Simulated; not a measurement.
# AlNH3 (quartet): inputs that go wrong at distance Al1–H4 along a hydrogen transfer = 2.023 Å

2 inputs are run for AlNH3 (quartet) as typed; the log has to tell whether the result can be used and what must change.

Method: the settings change from run to run; program: unnamed code, Gaussian basis.

## Step 1: The system

The geometry derives from fragments relaxed apart (PBE0/def2-TZVP) and kept rigid, so it is no stationary point. A hydrogen atom is moved between rigid fragments.

5 atoms, charge 0, spin multiplicity 4.

Atoms are counted from 1 here; the program's logs count them from 0.

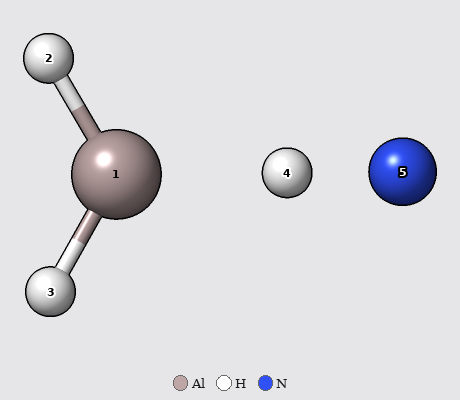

The geometry (aluminium light grey, hydrogen white, nitrogen blue); atoms are numbered from 1 in the order of the file.

As a file:

```xyz
5

Al   -1.08919    0.00000    0.00000
H    -1.88211    1.37338    0.00000
H    -1.88211   -1.37338    0.00000
H     0.93381    0.00000    0.00000
N     2.30181    0.00000    0.00000
```

## Step 2: Input 1

Contents of in.yaml:

```yaml
crystal:
  periodic: [false, false, false]
  atoms:
    - {symbol: Al, position_ang: [-1.089187, 0.000000, 0.000000]}
    - {symbol: H, position_ang: [-1.882110, 1.373384, 0.000000]}
    - {symbol: H, position_ang: [-1.882110, -1.373384, 0.000000]}
    - {symbol: H, position_ang: [0.933813, 0.000000, 0.000000]}
    - {symbol: N, position_ang: [2.301813, 0.000000, 0.000000]}
basis:
  gaussian: {orbitals: cc-pVDZ, point_charges: [{charge: -0.50, position_ang: [5.710, -0.911, -0.284]}]}
magnetization: {spin_polarized: false, initial_magnetization: 3}
correlation: {method: fic_mrcisd_q, electrons: outside_noble_gas, active_space: {window: {electrons: 5, orbitals: 5}, places: [1, 2]}}
```

Command:

```bash
dft run in.yaml --threads 1 --pin off --events-out ev --progress --plain --max-ram 2393MiB
```

What it wrote:

```text
Error: invalid value for `correlation.active_space`: name one of window, places and ras
```

It took 0.03 s on 1 thread of Arm Neoverse V2, shared host.

**Diagnosis.** The run was refused. The active space is defined twice. To mend it, keep one definition.

## Step 3: Input 2

Contents of in.yaml:

```yaml
crystal:
  periodic: [false, false, false]
  atoms:
    - {symbol: Al, position_ang: [-1.089187, 0.000000, 0.000000]}
    - {symbol: H, position_ang: [-1.882110, 1.373384, 0.000000]}
    - {symbol: H, position_ang: [-1.882110, -1.373384, 0.000000]}
    - {symbol: H, position_ang: [0.933813, 0.000000, 0.000000]}
    - {symbol: N, position_ang: [2.301813, 0.000000, 0.000000]}
basis:
  gaussian: {orbitals: STO-3G}
magnetization: {spin_polarized: false, initial_magnetization: 3}
correlation: {method: sc_nevpt2, electrons: all, active_space: {window: {electrons: 2, orbitals: 1}}}
```

Launched as before.

What it wrote:

```text
Functional definition: HF
  name "HF"
  cite "Fock, Z. Phys. 61, 126 (1930) doi:10.1007/BF01340294"
  parent pbe
  exchange = exact_x
  correlation = 0
190 factors; integrals over basis functions are off by at most 3.7e-5 eV
mean field evaluation 1: about -8007.6654 eV, gradient 1.2e1 eV
mean field evaluation 2: about -8007.6938 eV, gradient 1.2e1 eV
mean field evaluation 4: about -8008.7958 eV, gradient 1.2e0 eV
mean field evaluation 8: about -8008.8544 eV, gradient 1.2e-1 eV
mean field evaluation 16: about -8008.8536 eV, gradient 2.5e-6 eV
mean field -8008.85360247 eV, -294.3199412947 hartree, gradient 2.5e-6 eV, S^2 3.750000; 0 other end points of the search recorded, 0 dependent functions left out
reference -8008.85360247 eV, -294.3199412947 hartree; 13, 10 occupied and 4, 7 virtual orbitals, 190 factors
Error: 2 electrons in 1 orbitals form no window around the highest filled level of the reference
```

Wall time 0.06 s (1 thread of Arm Neoverse V2, shared host).

**Diagnosis.** The run stopped with an error. The active window can't be built from these electrons and orbitals. Cure: choose counts that fit the spin, the electrons and the basis.

## Step 4: How the runs ended

```
input                  level                ended                                                               cause    time
    1  MRCISD+Q(5,5)/cc-pVDZ              refused                                   the active space is defined twice  0.03 s
    2     NEVPT2(2,1)/STO-3G  stopped by an error  the active window can't be built from these electrons and orbitals  0.06 s
```

1 refused, 1 stopped by an error.
